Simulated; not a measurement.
# GaN: infrared lines

GaN (space group P6₃mc, No. 186), with a = 3.152 Å and c = 5.138 Å. Zone-centre modes computed with LDA from displaced atoms in supercells that cover a 6 × 6 × 4 mesh of wavevectors, at the computed lattice constants. Each line is drawn with a width of 6 cm⁻¹, chosen for the plot; the lines are those of transverse modes, and the longitudinal ones of polar modes lie higher.

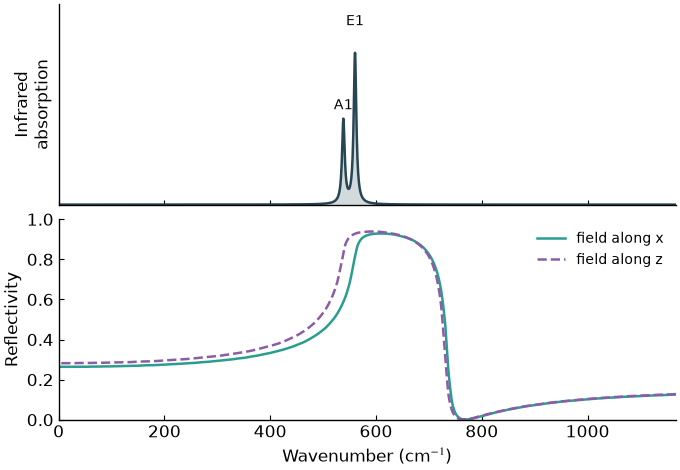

## Exercises

1. At which wavenumber is the strongest infrared line?
2. How many lines does the infrared spectrum show, counting those above 3 % of the strongest?

## Answers

1. 560.4 cm⁻¹.
2. Two, although there are 9 optical modes at the zone centre.

| frequency (cm⁻¹) | modes | infrared (strongest = 100) |
| --- | --- | --- |
| 139.9 | 2 | 0 |
| 335.9 | 1 | 0 |
| 538.4 | 1 | 55 |
| 560.4 | 2 | 100 |
| 569.6 | 2 | 0 |
| 698.0 | 1 | 0 |

With the field along x more than 80 % of the light is reflected from about 560 to 705 cm⁻¹: the reststrahlen band. The reflectivity treats each mode as an oscillator whose damping is assumed to be 2 % of its frequency.

The run (finite-displacement phonons and thermal conductivity, LDA, GaN, 4 atoms in the unit cell, k-mesh 12×12×4, cutoff 420 eV, q-mesh 6×6×4, third-order supercell 3×3×2, dense mesh 23×23×13) took 24 min on 1 × NVIDIA GB200 with 18 threads of Arm Neoverse V2, shared host.
